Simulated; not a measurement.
# Geometry relaxation of C$_{3}$H$_{5}$FZn

C$_{3}$H$_{5}$FZn, SMILES CC(F)=[CH][ZnH], computed with RKS PBE0-D4/def2-TZVP.

The geometry: PBE-D4/def2-SVP start. Figures and captions count atoms from 1; the log counts them from 0 in places.

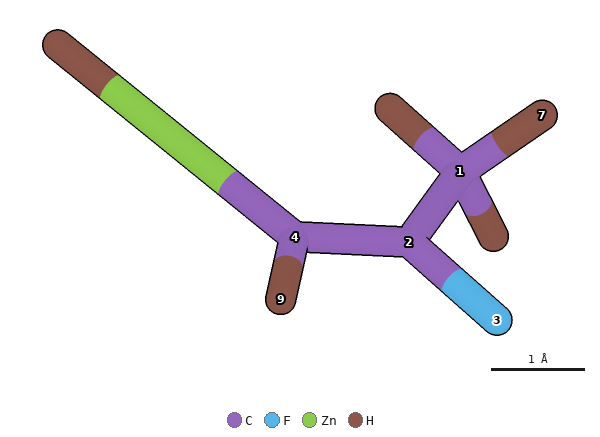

*The input geometry (stick view, seen at a tilt; atoms are numbered from 1 in the order of the input). Sticks mark near contacts.*

Bond lengths as drawn: C–C 1.35 to 1.50 Å, C–F 1.36 Å, C–H 1.11 Å, C–Zn 1.92 Å and H–Zn 1.54 Å.

Input:
```yaml
crystal:
  periodic: [false, false, false]
  atoms:
    - {symbol: C, position_ang: [0.645608, -0.726524, 0.965587]}
    - {symbol: C, position_ang: [-0.419578, -0.746921, -0.085421]}
    - {symbol: F, position_ang: [-1.027772, -1.966998, -0.121828]}
    - {symbol: C, position_ang: [-0.805183, 0.234823, -0.923766]}
    - {symbol: Zn, position_ang: [-0.035458, 1.993561, -0.964020]}
    - {symbol: H, position_ang: [1.161656, 0.251821, 1.001822]}
    - {symbol: H, position_ang: [0.211210, -0.936238, 1.966116]}
    - {symbol: H, position_ang: [1.399330, -1.518923, 0.772061]}
    - {symbol: H, position_ang: [-1.625643, -0.044855, -1.609738]}
    - {symbol: H, position_ang: [0.578831, 3.409153, -0.997713]}
basis:
  gaussian: {orbitals: def2-TZVP}
hamiltonian: {xc: pbe0, dispersion: d4}
relax: {f_tol: 0.005, max_steps: 150}
```

Machine: 4 threads of Arm Neoverse V1, 23 GiB of memory available, shared host.

Command:
```bash
dft run in.yaml --threads 4 --pin off --events-out ev --progress --plain --max-ram 10444MiB
```

The program's output:
```
Functional definition: PBE0
  name "PBE0"
  cite "Adamo & Barone, J. Chem. Phys. 110, 6158 (1999) doi:10.1063/1.478522"
  cite "Perdew, Burke & Ernzerhof, Phys. Rev. Lett. 77, 3865 (1996) doi:10.1103/PhysRevLett.77.3865"
  parent pbe
  parameter a = 0.25
  parameter kappa = 0.804
  parameter beta = 0.06672455060314922
  exchange = (1 - a)*pbe_x(kappa = kappa, mu = beta*pi^2/3) + a*exact_x
  correlation = pbe_c(beta = beta)
1457 factors; their error is unknown
mean field evaluation 1: about -54308.3619 eV, gradient 6.8e1 eV
mean field evaluation 2: about -54300.1548 eV, gradient 1.0e2 eV
mean field evaluation 4: about -54317.1565 eV, gradient 6.0e0 eV
mean field evaluation 8: about -54317.2147 eV, gradient 2.0e-1 eV
mean field evaluation 16: about -54317.3033 eV, gradient 3.1e-4 eV
mean field -54317.30327265 eV, -1996.1240776793 hartree, gradient 2.6e-5 eV, S^2 0.000000; 0 other end points of the search recorded, 0 dependent functions left out
the calculation of the forces begins
reference -54317.30330745 eV, -1996.1240789583 hartree; 31, 31 occupied and 171, 171 virtual orbitals, 1457 factors
relax step   1: F+E_penalty+E_count = -54317.46395483 eV  Δ(F+E_penalty+E_count) = +0.000e0 eV  max|allowed force component| = 9.691e-1 eV/Å  Δτ_max = 0.0000 Å  (30 SCF iters, accepted)
these checks for a lower state are left out or cut short: starts, cluster_reference, orbital_swaps, neighbouring_geometries, increment
1457 factors; their error is unknown
mean field -54317.33763994 eV, -1996.1253406540 hartree, gradient 1.3e-5 eV, S^2 0.000000; 0 other end points of the search recorded, 0 dependent functions left out
the calculation of the forces begins
reference -54317.33767461 eV, -1996.1253419279 hartree; 31, 31 occupied and 171, 171 virtual orbitals, 1457 factors
relax step   2: F+E_penalty+E_count = -54317.49902147 eV  Δ(F+E_penalty+E_count) = -3.507e-2 eV  max|allowed force component| = 2.508e-1 eV/Å  Δτ_max = 0.0229 Å  (34 SCF iters, accepted)
these checks for a lower state are left out or cut short: starts, cluster_reference, orbital_swaps, neighbouring_geometries, increment
1457 factors; their error is unknown
mean field evaluation 32: about -54317.3403 eV, gradient 1.3e-5 eV
mean field -54317.34030560 eV, -1996.1254386150 hartree, gradient 1.3e-5 eV, S^2 0.000000; 0 other end points of the search recorded, 0 dependent functions left out
the calculation of the forces begins
reference -54317.34034021 eV, -1996.1254398872 hartree; 31, 31 occupied and 171, 171 virtual orbitals, 1457 factors
relax step   3: F+E_penalty+E_count = -54317.50186868 eV  Δ(F+E_penalty+E_count) = -2.847e-3 eV  max|allowed force component| = 3.685e-2 eV/Å  Δτ_max = 0.0083 Å  (35 SCF iters, accepted)
these checks for a lower state are left out or cut short: starts, cluster_reference, orbital_swaps, neighbouring_geometries, increment
1457 factors; their error is unknown
mean field -54317.34028978 eV, -1996.1254380338 hartree, gradient 1.3e-5 eV, S^2 0.000000; 0 other end points of the search recorded, 0 dependent functions left out
the calculation of the forces begins
reference -54317.34032440 eV, -1996.1254393061 hartree; 31, 31 occupied and 171, 171 virtual orbitals, 1457 factors
relax step   4: F+E_penalty+E_count = -54317.50182795 eV  Δ(F+E_penalty+E_count) = +4.073e-5 eV  max|allowed force component| = 6.827e-2 eV/Å  Δτ_max = 0.0042 Å  (35 SCF iters, rejected (line search))
these checks for a lower state are left out or cut short: starts, cluster_reference, orbital_swaps, neighbouring_geometries, increment
1457 factors; their error is unknown
mean field -54317.34038453 eV, -1996.1254415158 hartree, gradient 1.3e-5 eV, S^2 0.000000; 0 other end points of the search recorded, 0 dependent functions left out
the calculation of the forces begins
reference -54317.34041915 eV, -1996.1254427880 hartree; 31, 31 occupied and 171, 171 virtual orbitals, 1457 factors
relax step   5: F+E_penalty+E_count = -54317.50194266 eV  Δ(F+E_penalty+E_count) = -7.398e-5 eV  max|allowed force component| = 2.001e-2 eV/Å  Δτ_max = 0.0020 Å  (35 SCF iters, accepted)
these checks for a lower state are left out or cut short: starts, cluster_reference, orbital_swaps, neighbouring_geometries, increment
1457 factors; their error is unknown
mean field -54317.34047803 eV, -1996.1254449519 hartree, gradient 1.3e-5 eV, S^2 0.000000; 0 other end points of the search recorded, 0 dependent functions left out
the calculation of the forces begins
reference -54317.34051266 eV, -1996.1254462245 hartree; 31, 31 occupied and 171, 171 virtual orbitals, 1457 factors
relax step   6: F+E_penalty+E_count = -54317.50198318 eV  Δ(F+E_penalty+E_count) = -4.052e-5 eV  max|allowed force component| = 7.096e-3 eV/Å  Δτ_max = 0.0071 Å  (35 SCF iters, accepted)
these checks for a lower state are left out or cut short: starts, cluster_reference, orbital_swaps, neighbouring_geometries, increment
1457 factors; their error is unknown
mean field -54317.34048831 eV, -1996.1254453298 hartree, gradient 1.3e-5 eV, S^2 0.000000; 0 other end points of the search recorded, 0 dependent functions left out
the calculation of the forces begins
reference -54317.34052294 eV, -1996.1254466023 hartree; 31, 31 occupied and 171, 171 virtual orbitals, 1457 factors
relax step   7: F+E_penalty+E_count = -54317.50198741 eV  Δ(F+E_penalty+E_count) = -4.230e-6 eV  max|allowed force component| = 1.618e-3 eV/Å  Δτ_max = 0.0025 Å  (35 SCF iters, accepted)
1457 factors; their error is unknown
mean field evaluation 64: about -54317.3403 eV, gradient 4.1e-1 eV
```

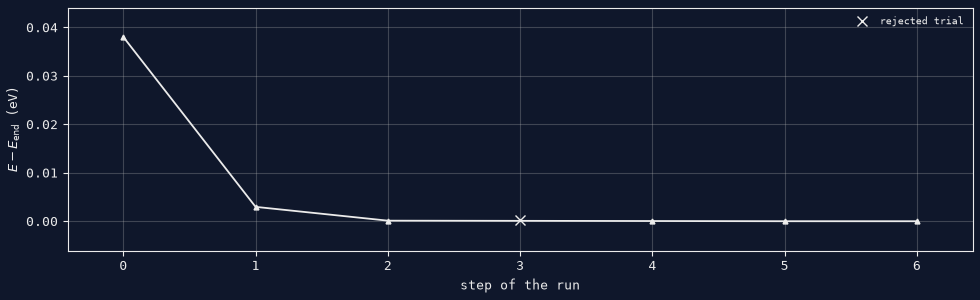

*Progress of the relaxation, step by step (the first geometry is step 0 here and step 1 in the log).*

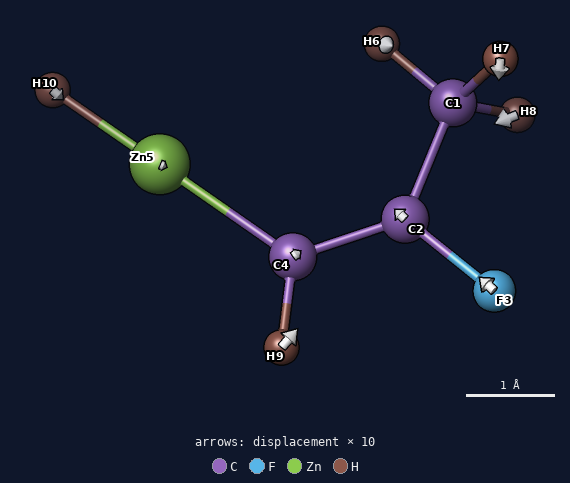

*The starting structure with the displacements as white arrows, magnified 10 times (ball-and-stick view, seen at a tilt). The two geometries are laid on each other by the best rigid fit.*

The largest moves after the best rigid fit, 0.030 Å, are those of H8 and H9. Largest moves by element: H 0.030 Å, F 0.026 Å, C 0.018 Å, Zn 0.010 Å. Among the contacts that change: C2–C4 1.347 → 1.327 Å, C1–H6 1.107 → 1.090 Å, C1–C2 1.497 → 1.485 Å, C2–F3 1.364 → 1.356 Å. Over 6 geometry steps the energy falls by 0.038 eV. Largest force component: 0.97 eV/Å at the start, 0.0016 eV/Å at the end. The line search rejected the trial step at point 3 (counted from 0) and went back. (Atoms are counted from 1 in the order of the input.)

```
mean field -54317.34048831 eV, -1996.1254453298 hartree, gradient 1.3e-5 eV, S^2 0.000000; 1 other end points of the search recorded, 0 dependent functions left out
the calculation of the forces begins
reference -54317.34052294 eV, -1996.1254466023 hartree; 31, 31 occupied and 171, 171 virtual orbitals, 1457 factors
Total energy: -54317.50202204 eV, -1996.1313815846 hartree
Atom 0 at     0.641557    -0.724207     0.962499 Å, force    -0.000461     0.001305    -0.000966 eV/Å
Atom 1 at    -0.412753    -0.730426    -0.082743 Å, force    -0.001097    -0.001618    -0.000355 eV/Å
Atom 2 at    -1.015870    -1.944519    -0.119951 Å, force     0.000358     0.000693     0.000072 eV/Å
Atom 3 at    -0.801426     0.228674    -0.913253 Å, force     0.001262    -0.000379     0.001498 eV/Å
Atom 4 at    -0.035621     1.983533    -0.963599 Å, force    -0.000492    -0.000866    -0.000173 eV/Å
Atom 5 at     1.145008     0.241153     1.013655 Å, force     0.001071     0.001591     0.000720 eV/Å
Atom 6 at     0.206701    -0.945919     1.941034 Å, force    -0.000444    -0.000719    -0.000396 eV/Å
Atom 7 at     1.385823    -1.497983     0.754891 Å, force    -0.000455    -0.000365    -0.000368 eV/Å
Atom 8 at    -1.609455    -0.053329    -1.585838 Å, force    -0.000046     0.000166    -0.000046 eV/Å
Atom 9 at     0.579038     3.391923    -1.003595 Å, force     0.000305     0.000193     0.000015 eV/Å
Dipole moment:     0.153754     0.128253     0.093465 e Å
```

Trajectory as extended XYZ (Å, eV, eV/Å), 7 frames, from step=1 to step=7:
```
10
Properties=species:S:1:pos:R:3:forces:R:3 step=1 energy=-54317.46395
C     0.6456   -0.7265    0.9656    0.1297  -0.1243   0.1868
C    -0.4196   -0.7469   -0.0854   -0.1439   0.6131  -0.4141
F    -1.0278   -1.9670   -0.1218    0.2047   0.4256   0.0013
C    -0.8052    0.2348   -0.9238   -0.0992  -0.9691   0.3455
Zn   -0.0355    1.9936   -0.9640    0.0066  -0.0092   0.0103
H     1.1617    0.2518    1.0018   -0.2750  -0.4801  -0.0372
H     0.2112   -0.9362    1.9661    0.1816   0.1182  -0.4987
H     1.3993   -1.5189    0.7721   -0.3695   0.3934   0.0582
H    -1.6256   -0.0449   -1.6097    0.3996   0.1159   0.3463
H     0.5788    3.4092   -0.9977   -0.0345  -0.0835   0.0016
10
Properties=species:S:1:pos:R:3:forces:R:3 step=2 energy=-54317.49902
C     0.6420   -0.7234    0.9615    0.0311  -0.0528   0.0558
C    -0.4161   -0.7371   -0.0849    0.0132   0.1516  -0.0716
F    -1.0192   -1.9529   -0.1225    0.0500   0.1160   0.0045
C    -0.8015    0.2286   -0.9165   -0.0766  -0.2508   0.0522
Zn   -0.0335    1.9844   -0.9597   -0.0082  -0.0068  -0.0022
H     1.1499    0.2452    0.9997   -0.0694  -0.1319  -0.0020
H     0.2084   -0.9331    1.9488    0.0530   0.0331  -0.1498
H     1.3879   -1.5049    0.7630   -0.1120   0.1160   0.0167
H    -1.6144   -0.0531   -1.5916    0.1253   0.0489   0.0952
H     0.5795    3.3954   -0.9949   -0.0065  -0.0232   0.0013
10
Properties=species:S:1:pos:R:3:forces:R:3 step=3 energy=-54317.50187
C     0.6417   -0.7234    0.9608   -0.0058  -0.0009  -0.0084
C    -0.4128   -0.7326   -0.0847    0.0068   0.0270   0.0369
F    -1.0171   -1.9455   -0.1194    0.0023  -0.0128  -0.0095
C    -0.8021    0.2278   -0.9132    0.0064  -0.0133  -0.0220
Zn   -0.0362    1.9828   -0.9604   -0.0015  -0.0036  -0.0011
H     1.1481    0.2407    1.0041    0.0054   0.0046   0.0034
H     0.2071   -0.9358    1.9413   -0.0075  -0.0041   0.0050
H     1.3833   -1.5008    0.7591    0.0055  -0.0062  -0.0048
H    -1.6078   -0.0553   -1.5879   -0.0122   0.0079   0.0011
H     0.5786    3.3911   -0.9965    0.0006   0.0013  -0.0005
10
Properties=species:S:1:pos:R:3:forces:R:3 step=4 energy=-54317.50183 accepted=F
C     0.6409   -0.7235    0.9607    0.0488  -0.0118   0.0531
C    -0.4120   -0.7320   -0.0827   -0.0683   0.0020  -0.0534
F    -1.0176   -1.9455   -0.1210    0.0266   0.0108   0.0149
C    -0.8014    0.2272   -0.9128    0.0173   0.0206  -0.0052
Zn   -0.0356    1.9833   -0.9618   -0.0048  -0.0116   0.0000
H     1.1465    0.2412    1.0079   -0.0046  -0.0036  -0.0021
H     0.2070   -0.9397    1.9411   -0.0015  -0.0028  -0.0042
H     1.3845   -1.4991    0.7571   -0.0037   0.0003  -0.0012
H    -1.6085   -0.0552   -1.5860   -0.0076   0.0009  -0.0015
H     0.5793    3.3921   -0.9994   -0.0022  -0.0048  -0.0005
10
Properties=species:S:1:pos:R:3:forces:R:3 step=5 energy=-54317.50194
C     0.6416   -0.7233    0.9612   -0.0047   0.0024  -0.0002
C    -0.4134   -0.7315   -0.0834    0.0200   0.0030  -0.0039
F    -1.0156   -1.9456   -0.1203   -0.0064  -0.0049   0.0031
C    -0.8010    0.2272   -0.9148   -0.0090   0.0006   0.0024
Zn   -0.0361    1.9825   -0.9613    0.0003  -0.0008  -0.0012
H     1.1486    0.2405    1.0052    0.0031   0.0036   0.0044
H     0.2069   -0.9365    1.9415   -0.0025  -0.0028   0.0044
H     1.3829   -1.5010    0.7586    0.0004  -0.0031  -0.0042
H    -1.6093   -0.0546   -1.5870   -0.0014   0.0009  -0.0041
H     0.5784    3.3911   -0.9967    0.0003   0.0010  -0.0007
10
Properties=species:S:1:pos:R:3:forces:R:3 step=6 energy=-54317.50198
C     0.6417   -0.7240    0.9623    0.0006   0.0027  -0.0010
C    -0.4127   -0.7307   -0.0830    0.0031   0.0071  -0.0006
F    -1.0157   -1.9446   -0.1200   -0.0024  -0.0063   0.0009
C    -0.8014    0.2283   -0.9136    0.0027   0.0028   0.0015
Zn   -0.0360    1.9835   -0.9633   -0.0009  -0.0042   0.0008
H     1.1467    0.2408    1.0120   -0.0022  -0.0022  -0.0003
H     0.2064   -0.9435    1.9412    0.0006  -0.0014  -0.0007
H     1.3848   -1.4992    0.7558   -0.0007   0.0004   0.0007
H    -1.6094   -0.0536   -1.5862   -0.0013  -0.0006  -0.0007
H     0.5786    3.3919   -1.0020    0.0006   0.0018  -0.0006
10
Properties=species:S:1:pos:R:3:forces:R:3 step=7 energy=-54317.50199
C     0.6416   -0.7242    0.9625   -0.0005   0.0013  -0.0010
C    -0.4128   -0.7304   -0.0827   -0.0011  -0.0016  -0.0004
F    -1.0159   -1.9445   -0.1200    0.0004   0.0007   0.0001
C    -0.8014    0.2287   -0.9133    0.0013  -0.0004   0.0015
Zn   -0.0356    1.9835   -0.9636   -0.0005  -0.0009  -0.0002
H     1.1450    0.2412    1.0137    0.0011   0.0016   0.0007
H     0.2067   -0.9459    1.9410   -0.0004  -0.0007  -0.0004
H     1.3858   -1.4980    0.7549   -0.0005  -0.0004  -0.0004
H    -1.6095   -0.0533   -1.5858    0.0000   0.0002   0.0000
H     0.5790    3.3919   -1.0036    0.0003   0.0002   0.0000
```

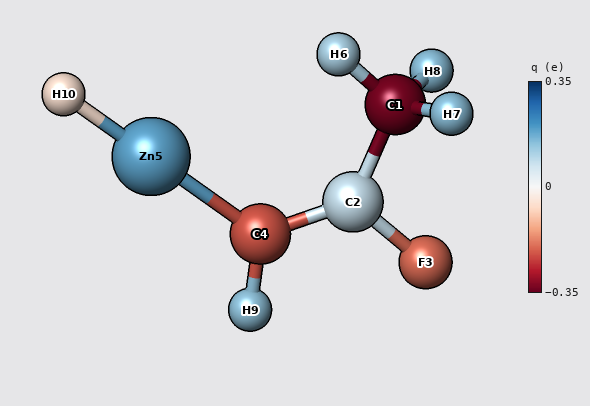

*Mulliken charges, as the colour of each atom (ball-and-stick view, seen at a tilt; atoms are numbered from 1 in the order of the input).*

By element: C −0.33 to +0.08, F −0.20, Zn +0.19 and H −0.05 to +0.14 e.

Key numbers:

```tsv
quantity	value
outcome	converged
total energy	−54317.5020 eV
mean-field energy	−54317.3405 eV
dispersion energy	−0.1615 eV
SCF solution under orbital rotations	stable
largest force (length of the vector) at the end	0.002 eV/Å
dipole moment	1.06 D
wall time	33 s (CPU time 2.1 min)
peak memory	0.59 GiB
```
